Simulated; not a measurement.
# Charge state 0 of V_Sr in SrO (Fm-3m)

How does the lattice of SrO (Fm-3m) respond to V_Sr at charge 0, and which states lie at the filling edge? The model is a cell of 64 host atoms with 1 Sr taken out.

Calculated with an electronic-structure code; plane-wave PAW DFT, r2SCAN; relaxation and single points of a defect supercell.

## (1) The structure

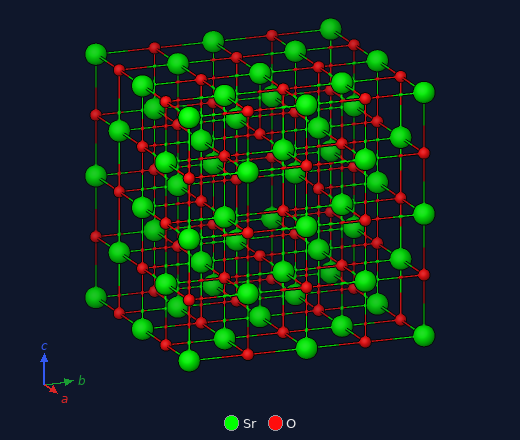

The cell as given, slightly off an axis (strontium green, oxygen red). Some periodic images of atoms are drawn too.

The cell holds 63 atoms: 31 Sr and 32 O. Its edges and angles: a = 10.321 Å, b = 10.321 Å, c = 10.321 Å, α = 90.0°, β = 90.0°, γ = 90.0°. It derives from SrO (space group Fm-3m). Nearest the centre at fractional (0.250, 0.500, 0.500): O16 at 2.58 Å, O30 at 2.58 Å, O31 at 2.58 Å, O23 at 2.58 Å, O28 at 2.58 Å, O60 at 2.58 Å, Sr10 at 3.65 Å, Sr4 at 3.65 Å.

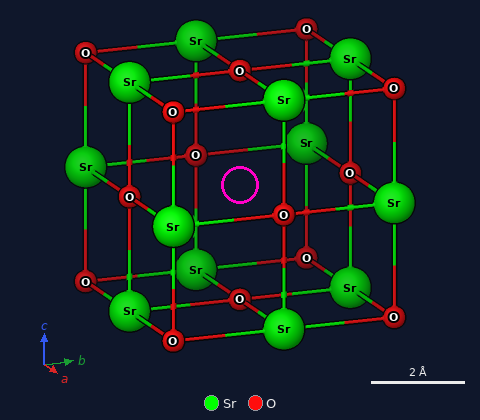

The atoms within 5 Å of the centre. A ring marks the centre wherever it is empty.

Structure file:

```xyz
63
Lattice="10.3205 0.0000 0.0000 0.0000 10.3205 0.0000 0.0000 0.0000 10.3205" Properties=species:S:1:pos:R:3 pbc="T T T"
Sr    0.0000    0.0000    2.5801
Sr    0.0000    2.5801    0.0000
Sr    2.5801    0.0000    0.0000
Sr    2.5801    2.5801    2.5801
O     0.0000    0.0000    0.0000
O     0.0000    2.5801    2.5801
O     2.5801    0.0000    2.5801
O     2.5801    2.5801    0.0000
Sr    0.0000    0.0000    7.7404
Sr    0.0000    2.5801    5.1603
Sr    2.5801    0.0000    5.1603
Sr    2.5801    2.5801    7.7404
O     0.0000    0.0000    5.1603
O     0.0000    2.5801    7.7404
O     2.5801    0.0000    7.7404
O     2.5801    2.5801    5.1603
Sr    0.0000    5.1603    2.5801
Sr    0.0000    7.7404    0.0000
Sr    2.5801    5.1603    0.0000
Sr    2.5801    7.7404    2.5801
O     0.0000    5.1603    0.0000
O     0.0000    7.7404    2.5801
O     2.5801    5.1603    2.5801
O     2.5801    7.7404    0.0000
Sr    0.0000    5.1603    7.7404
Sr    0.0000    7.7404    5.1603
Sr    2.5801    7.7404    7.7404
O     0.0000    5.1603    5.1603
O     0.0000    7.7404    7.7404
O     2.5801    5.1603    7.7404
O     2.5801    7.7404    5.1603
Sr    5.1603    0.0000    2.5801
Sr    5.1603    2.5801    0.0000
Sr    7.7404    0.0000    0.0000
Sr    7.7404    2.5801    2.5801
O     5.1603    0.0000    0.0000
O     5.1603    2.5801    2.5801
O     7.7404    0.0000    2.5801
O     7.7404    2.5801    0.0000
Sr    5.1603    0.0000    7.7404
Sr    5.1603    2.5801    5.1603
Sr    7.7404    0.0000    5.1603
Sr    7.7404    2.5801    7.7404
O     5.1603    0.0000    5.1603
O     5.1603    2.5801    7.7404
O     7.7404    0.0000    7.7404
O     7.7404    2.5801    5.1603
Sr    5.1603    5.1603    2.5801
Sr    5.1603    7.7404    0.0000
Sr    7.7404    5.1603    0.0000
Sr    7.7404    7.7404    2.5801
O     5.1603    5.1603    0.0000
O     5.1603    7.7404    2.5801
O     7.7404    5.1603    2.5801
O     7.7404    7.7404    0.0000
Sr    5.1603    5.1603    7.7404
Sr    5.1603    7.7404    5.1603
Sr    7.7404    5.1603    5.1603
Sr    7.7404    7.7404    7.7404
O     5.1603    5.1603    5.1603
O     5.1603    7.7404    7.7404
O     7.7404    5.1603    7.7404
O     7.7404    7.7404    5.1603
```

Screening for the image-charge correction: ε∞ = 3.86, ε0 = 21.43, computed on the host (DFPT, PBEsol, on the r2SCAN cell), and a cell off the functional's own equilibrium shifts the ionic part.

The cell's shortest repeat is 10.3 Å.

The run is spin-polarised, with the moment locked to 2 μB.

## (2) Geometry, r2SCAN

Random displacements of about 0.05 Å break the site symmetry at the start, so that the relaxation can reach a distorted minimum if there is one. Forces are taken at one point at (¼, ¼, ¼). The moment is locked at 2 μB to get this spin state; other moments, where tried, are runs of their own.

Contents of q0_M2.relax/input.yaml:

```yaml
crystal:
  lattice:
    - [5.16027195, 0.0, 0.0]
    - [0.0, 5.16027195, 0.0]
    - [0.0, 0.0, 5.16027195]
  atoms:
    - { symbol: Sr, position: [0.0, 0.0, 0.5] }
    - { symbol: Sr, position: [0.0, 0.5, 0.0] }
    - { symbol: Sr, position: [0.5, 0.0, 0.0] }
    - { symbol: Sr, position: [0.5, 0.5, 0.5] }
    - { symbol: O, position: [0.0, 0.0, 0.0] }
    - { symbol: O, position: [0.0, 0.5, 0.5] }
    - { symbol: O, position: [0.5, 0.0, 0.5] }
    - { symbol: O, position: [0.5, 0.5, 0.0] }
  supercell: [2, 2, 2]
  defects: [{ vacancy: 26 }]
basis:
  ecutwfc: 500
  xc_grid: 2
hamiltonian:
  xc: r2scan
  pseudopotentials: { kind: paw, paw: { folder: soft_1 } }
kpoints:
  mp_grid: { grid: [1, 1, 1], shift: [0.25, 0.25, 0.25] }
magnetization:
  spin_polarized: true
  initial_magnetization: 2
  spin_locking: { lock_magnetization: hard }
scf:
  occupations: { method: fixed }
  max_iter: 100
output:
  forces: true
  charged_corrections: { epsilon: 3.86, static_epsilon: 21.43 }
relax:
  f_tol: 0.02
  max_steps: 80
  random_displacement: { amplitude: 0.05, seed: 6030 }
checkpoint:
  write: "../q0_M2.relax.run"
  compress: false
  write_wavefunctions: true
  write_every: 100000
```

The run is started by

```console
dft run input.yaml --threads 4 --pin off --max-ram 15073MiB --backend cpu --events-out ev --progress --plain --runs-dir out
```

Numbers of over 12 decimals in the logs are rounded to 6 here.

The program printed:

```text
[... repeated set-up lines and file paths are left out, and long positions are rounded to six places ...]
Warning: This run holds its total moment fixed (magnetization.spin_locking.lock_magnetization: hard) and mixes its density by anderson or broyden (scf.mixing.algorithm, typed or taken by auto). [...]
Engine: dft, aarch64-unknown-linux-gnu
Pseudopotentials: kind: paw
Pseudopotential: Sr, paw, valence charge 10, recommended cutoff 500 eV (meta_gga), soft_1/Sr.paw
Pseudopotential: O, paw, valence charge 6, recommended cutoff 500 eV (meta_gga), soft_1/O.paw
Functional definition: r2SCAN
  parameter k0 = 0.174
  parameter k1 = 0.065
  parameter a1 = 4.9479
  exchange = r2scan_x(k0 = k0, k1 = k1, a1 = a1)
  correlation = r2scan_c
Crystal: 63 atoms, lattice volume = 1099.279 Å³
Basis set: ecut = 500 eV, 28017 PW (Γ), exchange–correlation on 160×160×160 points (8 copies of the dense FFT grid, shifted against one another)
Bands: 315, of which v1, the nominal top of the filled ones, is band 251 counted from 1 (250 counted from 0)
Symmetry: 1 space group operations
k-points: 1
Non-local potential: Sr, projectors of the file, l = 0: 3, l = 1: 2, l = 2: 2
Non-local potential: O, projectors of the file, l = 0: 2, l = 1: 2, l = 2: 1
PAW form: soft (Blöchl's): semilocal exchange-correlation on the pseudo side does not see the compensation charge
PAW frozen core: Sr, regenerated for the run's functional (the file was generated under x = pbe(κ = 0.804, μ = 0.219515), c = pbe(β = 0.066725))
PAW frozen core: O, regenerated for the run's functional (the file was generated under x = pbe(κ = 0.804, μ = 0.219515), c = pbe(β = 0.066725))
PAW one-centre angular grid: Sr, 302 points (default); XC on 160 Gauss nodes
PAW one-centre angular grid: O, 302 points (default); XC on 160 Gauss nodes
Initial density: superposition of atomic densities (chi_scale 0.1, normalization cell, long waves kept (reshape's long-wave potential 0.37 eV rms))
Starting moments: Σ|m| = 2 μB on 63 of 63 sites
Initial wavefunctions: pseudopotential atomic-orbital guess
Functional: x = r2scan, c = r2scan; τ floored in thin density (d = 2e-4 eV/Å³)
SCF iter   1: F=—  HF=-128505.922273 eV  |F-HF|=—  |Δ(HF+E_count)|=         —  Δρ=4.34e-2 (↑3.75e-2 ↓4.34e-2)  dr2=6.69e1  dr2_τ=6.64e-1  dr2_m=5.53e-1  M=2.000 μB ∫|m|=2.200 μB  β_m=1.20  ethr=3.10e-3  ⟨swp⟩=7.0  Hψ=2430  notcnv=0  defer=116
preconditioner: auto → Resta (q_TF=auto, 2.394 Å⁻¹)  ε∞=3.3  [insulator: Δε(μ)=0.436 eV  Ē_g=15.656 eV  n_scr=250 (ndim 8)  ℏωp=23.5 eV  f_vac=0.002  ε∞_Penn≈3.3]
spin=Collinear: Resta preconditioning applied to the charge; magnetization (m = ρ↑ − ρ↓) channel mixes plain (no charge-response kernel on spin).
SCF iter   2: F=—  HF=-128500.051976 eV  |F-HF|=—  |Δ(HF+E_count)|=    5.87e0  Δρ=1.63e-2 (↑1.60e-2 ↓1.63e-2)  dr2=1.35e1  dr2_τ=2.50e-1  dr2_m=1.28e-2  M=2.000 μB ∫|m|=2.352 μB  β_m=1.20  ethr=3.10e-3  ⟨swp⟩=4.0  Hψ=1209  notcnv=0  defer=123  κ⁻¹=1.0e0(r=1)
SCF iter   3: F=—  HF=-128500.136894 eV  |F-HF|=—  |Δ(HF+E_count)|=   8.49e-2  Δρ=1.06e-2 (↑1.06e-2 ↓1.06e-2)  dr2=6.40e0  dr2_τ=4.40e-2  dr2_m=7.74e-3  M=2.000 μB ∫|m|=2.337 μB  β_m=1.20  ethr=2.68e-3  ⟨swp⟩=2.0  Hψ=677  notcnv=0  defer=123  κ⁻¹=3.2e-2(r=2)
SCF iter   4: F=—  HF=-128501.418133 eV  |F-HF|=—  |Δ(HF+E_count)|=    1.28e0  Δρ=4.56e-3 (↑4.07e-3 ↓4.56e-3)  dr2=9.16e-1  dr2_τ=1.01e-2  dr2_m=2.23e-2  M=2.000 μB ∫|m|=2.415 μB  β_m=1.20  ethr=1.28e-3  ⟨swp⟩=3.5  Hψ=918  notcnv=0  defer=123  κ⁻¹=1.1e-2(r=3)
SCF iter   5: F=—  HF=-128501.535312 eV  |F-HF|=—  |Δ(HF+E_count)|=   1.17e-1  Δρ=3.68e-3 (↑2.27e-3 ↓3.68e-3)  dr2=3.67e-1  dr2_τ=4.45e-3  dr2_m=1.76e-2  M=2.000 μB ∫|m|=2.411 μB  β_m=1.20  ethr=1.82e-4  ⟨swp⟩=3.0  Hψ=1115  notcnv=0  defer=124  κ⁻¹=2.2e-3(r=4)
SCF iter   6: F=—  HF=-128501.540965 eV  |F-HF|=—  |Δ(HF+E_count)|=   5.65e-3  Δρ=2.21e-3 (↑1.76e-3 ↓2.21e-3)  dr2=1.25e-1  dr2_τ=2.89e-3  dr2_m=8.75e-3  M=2.000 μB ∫|m|=2.403 μB  β_m=1.20  ethr=7.31e-5  ⟨swp⟩=2.5  Hψ=933  notcnv=0  defer=124  κ⁻¹=2.1e-3(r=5)
SCF iter   7: F=—  HF=-128501.563240 eV  |F-HF|=—  |Δ(HF+E_count)|=   2.23e-2  Δρ=2.29e-3 (↑1.21e-3 ↓2.29e-3)  dr2=1.14e-1  dr2_τ=1.76e-3  dr2_m=8.94e-3  M=2.000 μB ∫|m|=2.401 μB  β_m=1.20  ethr=2.49e-5  ⟨swp⟩=2.0  Hψ=933  notcnv=0  defer=124  κ⁻¹=2.9e-4(r=6)
SCF iter   8: F=—  HF=-128501.573812 eV  |F-HF|=—  |Δ(HF+E_count)|=   1.06e-2  Δρ=7.22e-4 (↑4.57e-4 ↓7.22e-4)  dr2=1.17e-2  dr2_τ=2.76e-4  dr2_m=1.10e-3  M=2.000 μB ∫|m|=2.399 μB  β_m=1.20  ethr=2.27e-5  ⟨swp⟩=3.0  Hψ=930  notcnv=0  defer=124  κ⁻¹=1.4e-4(r=7)
SCF iter   9: F=—  HF=-128501.576745 eV  |F-HF|=—  |Δ(HF+E_count)|=   2.93e-3  Δρ=4.43e-4 (↑2.40e-4 ↓4.43e-4)  dr2=5.21e-3  dr2_τ=7.04e-5  dr2_m=3.08e-4  M=2.000 μB ∫|m|=2.398 μB  β_m=1.20  ethr=2.33e-6  ⟨swp⟩=2.0  Hψ=927  notcnv=0  defer=124  κ⁻¹=4.2e-5(r=8)
SCF iter  10: F=—  HF=-128501.573667 eV  |F-HF|=—  |Δ(HF+E_count)|=   3.08e-3  Δρ=3.45e-4 (↑1.78e-4 ↓3.45e-4)  dr2=2.71e-3  dr2_τ=4.81e-5  dr2_m=2.32e-4  M=2.000 μB ∫|m|=2.398 μB  β_m=1.20  ethr=1.04e-6  ⟨swp⟩=2.0  Hψ=893  notcnv=0  defer=124  κ⁻¹=2.4e-4(r=8)
SCF iter  11: F=—  HF=-128501.573899 eV  |F-HF|=—  |Δ(HF+E_count)|=   2.32e-4  Δρ=1.64e-4 (↑1.39e-4 ↓1.64e-4)  dr2=9.62e-4  dr2_τ=1.24e-5  dr2_m=1.83e-5  M=2.000 μB ∫|m|=2.397 μB  β_m=1.20  ethr=5.39e-7  ⟨swp⟩=2.0  Hψ=795  notcnv=0  defer=124  κ⁻¹=4.4e-5(r=8)
SCF iter  12: F=—  HF=-128501.574214 eV  |F-HF|=—  |Δ(HF+E_count)|=   3.15e-4  Δρ=1.36e-4 (↑7.01e-5 ↓1.36e-4)  dr2=4.50e-4  dr2_τ=7.18e-6  dr2_m=3.48e-5  M=2.000 μB ∫|m|=2.396 μB  β_m=1.20  ethr=1.92e-7  ⟨swp⟩=2.0  Hψ=895  notcnv=0  defer=124  κ⁻¹=2.2e-4(r=8)
SCF iter  13: F=—  HF=-128501.574266 eV  |F-HF|=—  |Δ(HF+E_count)|=   5.23e-5  Δρ=7.65e-5 (↑5.03e-5 ↓7.65e-5)  dr2=1.84e-4  dr2_τ=2.47e-6  dr2_m=8.76e-6  M=2.000 μB ∫|m|=2.396 μB  β_m=1.20  ethr=8.95e-8  ⟨swp⟩=2.0  Hψ=763  notcnv=0  defer=124  κ⁻¹=1.9e-4(r=8)
SCF iter  14: F=—  HF=-128501.574326 eV  |F-HF|=—  |Δ(HF+E_count)|=   5.94e-5  Δρ=6.99e-5 (↑2.81e-5 ↓6.99e-5)  dr2=1.03e-4  dr2_τ=1.72e-6  dr2_m=1.07e-5  M=2.000 μB ∫|m|=2.396 μB  β_m=1.20  ethr=3.66e-8  ⟨swp⟩=2.0  Hψ=901  notcnv=0  defer=124  κ⁻¹=1.4e-4(r=8)
SCF iter  15: F=—  HF=-128501.574337 eV  |F-HF|=—  |Δ(HF+E_count)|=   1.09e-5  Δρ=2.73e-5 (↑1.96e-5 ↓2.73e-5)  dr2=2.54e-5  dr2_τ=3.06e-7  dr2_m=1.06e-6  M=2.000 μB ∫|m|=2.395 μB  β_m=1.20  ethr=2.06e-8  ⟨swp⟩=2.0  Hψ=918  notcnv=0  defer=124  κ⁻¹=5.7e-5(r=8)
SCF iter  16: F=—  HF=-128501.574344 eV  |F-HF|=—  |Δ(HF+E_count)|=   7.05e-6  Δρ=2.44e-5 (↑1.21e-5 ↓2.44e-5)  dr2=1.31e-5  dr2_τ=2.14e-7  dr2_m=1.18e-6  M=2.000 μB ∫|m|=2.395 μB  β_m=1.20  ethr=1.99e-9  ⟨swp⟩=4.0  Hψ=1769  notcnv=0  κ⁻¹=7.3e-4(r=8)
SCF iter  17: F=-128501.574346 eV  HF=-128501.574346 eV  |F-HF|=1.32e-7  |Δ(HF+E_count)|=   2.16e-6  Δρ=1.32e-5 (↑9.07e-6 ↓1.32e-5)  dr2=4.75e-6  dr2_τ=5.92e-8  dr2_m=1.94e-7  M=2.000 μB ∫|m|=2.395 μB  ethr=1.99e-9  ⟨swp⟩=3.5  Hψ=1520  notcnv=0
SCF 1 converged in 17 iterations: F = -128501.574346 eV  dr2 = 4.75e-6
  greatest PAW one-centre occupation: 0.989 electrons in one spin orbital (limit 2), on the Sr atom at site 10 (counted from 0), in its partial waves of l = 0
relax step   1: F+E_penalty+E_count = -128501.57434608 eV  Δ(F+E_penalty+E_count) = +0.000e0 eV  max|allowed force component| = 1.426e0 eV/Å  Δτ_max = 0.0000 Å  (17 SCF iters, dr2 threshold 1.00e-5 eV, accepted)
[... the SCF cycles and remarks between the steps are left out from here to the last step ...]
relax step   2: F+E_penalty+E_count = -128502.77870696 eV  Δ(F+E_penalty+E_count) = -1.204e0 eV  max|allowed force component| = 3.971e-1 eV/Å  Δτ_max = 0.1949 Å  (14 SCF iters, dr2 threshold 1.00e-4 eV, accepted)
relax step   3: F+E_penalty+E_count = -128503.03370057 eV  Δ(F+E_penalty+E_count) = -2.550e-1 eV  max|allowed force component| = 9.808e-2 eV/Å  Δτ_max = 0.0713 Å  (11 SCF iters, dr2 threshold 9.85e-6 eV, accepted)
relax step   4: F+E_penalty+E_count = -128503.03856091 eV  Δ(F+E_penalty+E_count) = -4.860e-3 eV  max|allowed force component| = 2.039e-2 eV/Å  Δτ_max = 0.0112 Å  (11 SCF iters, dr2 threshold 6.01e-7 eV, accepted)
relax step   5: F+E_penalty+E_count = -128503.03890628 eV  Δ(F+E_penalty+E_count) = -3.454e-4 eV  max|allowed force component| = 2.653e-2 eV/Å  Δτ_max = 0.0107 Å  (11 SCF iters, accepted)
relax step   6: F+E_penalty+E_count = -128503.03891298 eV  Δ(F+E_penalty+E_count) = -6.706e-6 eV  max|allowed force component| = 2.924e-2 eV/Å  Δτ_max = 0.0134 Å  (10 SCF iters, accepted)
relax step   7: F+E_penalty+E_count = -128503.03926593 eV  Δ(F+E_penalty+E_count) = -3.530e-4 eV  max|allowed force component| = 2.005e-3 eV/Å  Δτ_max = 0.0066 Å  (8 SCF iters, dr2 threshold 8.55e-7 eV, accepted)
iter 1 solved again at ethr=9.41e-12 eV; its pass at ethr=3.10e-3 eV (dr2=4.73e-8 eV) is discarded
SCF iter   1: F=—  HF=-128503.039266 eV  |F-HF|=—  |Δ(HF+E_count)|=         —  Δρ=1.65e-6 (↑1.24e-6 ↓1.65e-6)  dr2=4.70e-8  dr2_τ=1.51e-9  dr2_m=5.46e-9  M=2.000 μB ∫|m|=2.387 μB  β_m=1.20  ethr=9.41e-12  ⟨swp⟩=1.0  Hψ=1530  notcnv=0  defer=116
SCF iter   2: F=-128503.039266 eV  HF=-128503.039266 eV  |F-HF|=8.29e-9  |Δ(HF+E_count)|=   1.17e-8  Δρ=8.35e-7 (↑8.35e-7 ↓8.23e-7)  dr2=1.77e-8  dr2_τ=4.15e-10  dr2_m=2.84e-10  M=2.000 μB ∫|m|=2.387 μB  ethr=9.37e-12  ⟨swp⟩=1.5  Hψ=1640  notcnv=0
SCF 8 converged in 2 iterations: F = -128503.039266 eV  dr2 = 1.77e-8
relax step   8: F+E_penalty+E_count = -128503.03926595 eV  Δ(F+E_penalty+E_count) = -1.522e-8 eV  max|allowed force component| = 1.998e-3 eV/Å  Δτ_max = 0.0000 Å  (2 SCF iters, accepted)
NSCF: frozen V_eff on 1 k-points
the band table was solved once a step of the walk had ended and its energy, with any forces and stress, was formed, with the checks that follow a solve (3205 applications of the Hamiltonian). They found nothing against the state; [...]
iter 1 solved again at ethr=3.55e-12 eV; its pass at ethr=3.10e-3 eV (dr2=1.78e-8 eV) is discarded
SCF iter   1: F=—  HF=-128503.039266 eV  |F-HF|=—  |Δ(HF+E_count)|=         —  Δρ=8.34e-7 (↑8.34e-7 ↓8.23e-7)  dr2=1.76e-8  dr2_τ=4.16e-10  dr2_m=2.86e-10  M=2.000 μB ∫|m|=2.387 μB  β_m=1.20  ethr=3.55e-12  ⟨swp⟩=2.0  Hψ=2039  notcnv=0
SCF iter   2: F=-128503.039266 eV  HF=-128503.039266 eV  |F-HF|=5.14e-9  |Δ(HF+E_count)|=   6.08e-9  Δρ=7.63e-7 (↑5.88e-7 ↓7.63e-7)  dr2=1.05e-8  dr2_τ=3.08e-10  dr2_m=8.07e-10  M=2.000 μB ∫|m|=2.387 μB  ethr=3.50e-12  ⟨swp⟩=2.5  Hψ=1093  notcnv=0
SCF 9 converged in 2 iterations: F = -128503.039266 eV  dr2 = 1.05e-8
NSCF: frozen V_eff on 1 k-points
the band table was solved once a step of the walk had ended and its energy, with any forces and stress, was formed, with the checks that follow a solve (2064 applications of the Hamiltonian). They found nothing against the state; [...]
SCF converged after 2 iterations
Stability not checked: this state was not tested for a lower state beside it, because the mixer in use, unlike msr1, does not test its closes by its own steps (another_mixer; see scf.mixing.algorithm and scf.lower_state_search)
Magnetization: 2.0000 μB (252.0000 up, 250.0000 down)
Absolute magnetization: 2.3823 μB (∫|ρ↑−ρ↓|, with the PAW one-centre terms)
Spin contamination: 0.0211 ħ² per cell (⟨S²⟩ above its minimum at these occupations)
Per-site moments (μB) at R_I (Å): [(-0.000121234, 1.062761), (-0.000121204, 1.062747), (-0.000220508, 1.059968), [... 60 left out ...]
Free energy (F): -128503.039266 eV
Harris-Foulkes:  -128503.039266 eV  (|F-HF|=5.14e-9)
Internal energy: -128503.039266 eV  (E = F + TS)
E sigma→0 (E₀):  -128503.039266 eV
Fermi energy:    7.004057 (↑ 6.997644, ↓ 7.004057) eV
--- Per-component energies (eV) ---
  E_band       = -2387.602373
  E_kinetic    = 12734.017656
  E_local      = -29003.151045  (includes V_loc(G=0)·N_el)
  E_nonlocal   = 8865.523886
  E_hartree    = 7968.893322
  E_xc         = -7447.020286
  E_vxc        = -8647.394882  (∫ρ·V_xc dr)
  E_paw        = -89328.304952  (= ΣΔE_a)
  E_vpaw       = -2772.121551  (= ΣTr[D̂ρ^β])
  E_aug_tail   = 0.008674  (compensation charges beyond the density's cutoff)
  E_vtau       = 497.728260  (kinetic-family band-sum trace: ∫τ·v_τ [+ j·A + Jᵃ·Aᵃ] dr)
  E_ewald      = -32287.457283
  E_core_change = -5.549238  (= ΣΔE_core)
  E_smearing   = -0.000000  (= −TS)
  E_closure    = 0.000000  (closes the sum)
  Σ components = -128503.039266   (vs F -128503.039266, Δ=0.00e0)
--- Forces (eV/Å), atoms counted from 1 ---
  atom   1  Sr     0.00091973     0.00023639    -0.00058214
  atom   2  Sr     0.00059846    -0.00070152     0.00008165
  [... 1 atom left out ...]
  atom   4  Sr    -0.00032239    -0.00079420    -0.00071790
  [... 5 atoms left out ...]
  atom  10  Sr     0.00053837    -0.00047043    -0.00145712
  [... 5 atoms left out ...]
  atom  16  O      0.00119334    -0.00070513     0.00000394
  [... 3 atoms left out ...]
  atom  20  Sr     0.00149306    -0.00105820    -0.00027268
  [... 2 atoms left out ...]
  atom  23  O      0.00098101    -0.00021697     0.00049534
  [... 3 atoms left out ...]
  atom  27  Sr     0.00274977    -0.00106973    -0.00059219
  atom  28  O      0.00084172     0.00059072    -0.00008139
  [... 1 atom left out ...]
  atom  30  O      0.00036224    -0.00068419    -0.00091559
  atom  31  O      0.00039999     0.00008383    -0.00066944
  [... 28 atoms left out ...]
  atom  60  O      0.00053583    -0.00107236    -0.00049020
  [... 3 atoms left out ...]
  max |Σ_I F_I| component: 4.74e-2 eV/Å
--- Band table (eV) ---
  k-point 0 ↑: bands = ["-26.2291", "-26.2029", "-26.2028", "-26.1868", [... 307 left out ...] "15.2178", "15.2178", "15.3227", "15.3598"]
  k-point 0 ↓: bands = ["-26.2317", "-26.2058", "-26.2057", "-26.1901", [... 307 left out ...] "15.2286", "15.2286", "15.3311", "15.3594"]
--- Relaxed structure (8 steps of the walk, 8 accepted, 0 SCFs on fresh bases) ---
  F+E_penalty+E_count = -128503.03926595 eV   max|allowed force component| = 1.998e-3 eV/Å
  atoms:
    - { symbol: Sr, position: [0.000584, -0.000447, 0.250077] }
    - { symbol: Sr, position: [0.000588, 0.250034, -0.000406] }
    [... 1 atom left out ...]
    - { symbol: Sr, position: [0.249964, 0.251179, 0.251221] }
    [... 5 atoms left out ...]
    - { symbol: Sr, position: [0.001703, 0.251179, 0.499468] }
    [... 5 atoms left out ...]
    - { symbol: O, position: [0.249484, 0.230156, 0.499011] }
    [... 3 atoms left out ...]
    - { symbol: Sr, position: [0.250347, 0.747955, 0.251725] }
    [... 2 atoms left out ...]
    - { symbol: O, position: [0.249486, 0.498976, 0.230167] }
    [... 3 atoms left out ...]
    - { symbol: Sr, position: [0.250724, 0.748465, 0.748493] }
    - { symbol: O, position: [-0.019365, 0.498962, 0.499011] }
    [... 1 atom left out ...]
    - { symbol: O, position: [0.251173, 0.500664, 0.769548] }
    - { symbol: O, position: [0.251167, 0.769489, 0.500702] }
    [... 28 atoms left out ...]
    - { symbol: O, position: [0.519990, 0.500667, 0.500697] }
    [... 3 atoms left out ...]
```

Wall time 9.2 min (4 threads of Arm Neoverse V2, shared host); peak memory 4.9 GiB; 36 min of CPU time.

(Part 1 of 2 ends here.)

[Logs are printed without paths, hosts, clocks, repeated set-up lines and the standing remarks that a program may print on its own settings, such as how far it seeks lower states.]

[Hosts, paths, dates, database ids (printed as entryN), source tags and the programs' standing remarks are cut or masked in the printed files.]

[A defect's name tells the site on which it was built; relaxed atoms can leave that site.]

[For some hosts the program warned that the k-mesh of the response run may be too coarse for force constants and the static dielectric constant; such warnings are not shown here.]
